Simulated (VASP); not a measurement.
# Match the bands to the compounds

CdS and HgS in one structure type (F4̄3m), both from an LDA calculation with spin–orbit coupling by VASP. They differ in one element alone, Cd and Hg, which stand in one column of the periodic table. Each panel has its zero at its own valence-band top.

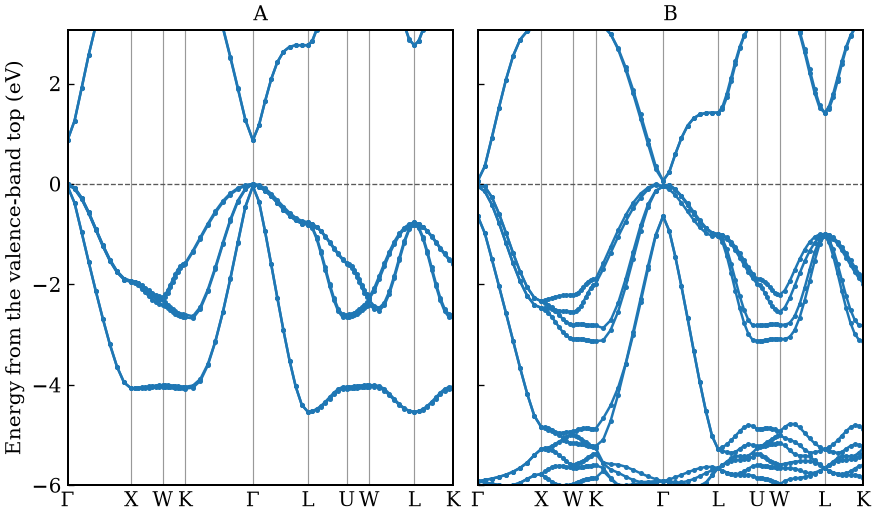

**Which panel shows which compound? The gap falls down the column in these runs.**

A is CdS and B is HgS.

```
compound  a (Å)  gap on the path (eV)      kind                                     valence top  conduction bottom
     CdS   5.83                  0.87    direct                                               Γ                  Γ
     HgS   5.85                  0.06  indirect  between Γ and K (about 11 % of the way from Γ)                  Γ
```

CdS is direct and HgS is indirect. Spin–orbit coupling is included.

Wall times of the underlying runs (VASP, SCF and bands, LDA, spin-orbit, 2 atoms, k-mesh 6×6×6, cutoff 350 eV), on shared hosts:

| formula | hardware | wall time |
| --- | --- | --- |
| CdS | 4 MPI ranks of AMD EPYC 9R45 (Zen 5) | 24 s |
| HgS | 4 MPI ranks of AMD EPYC 7R43 (Zen 3) | 51 s |
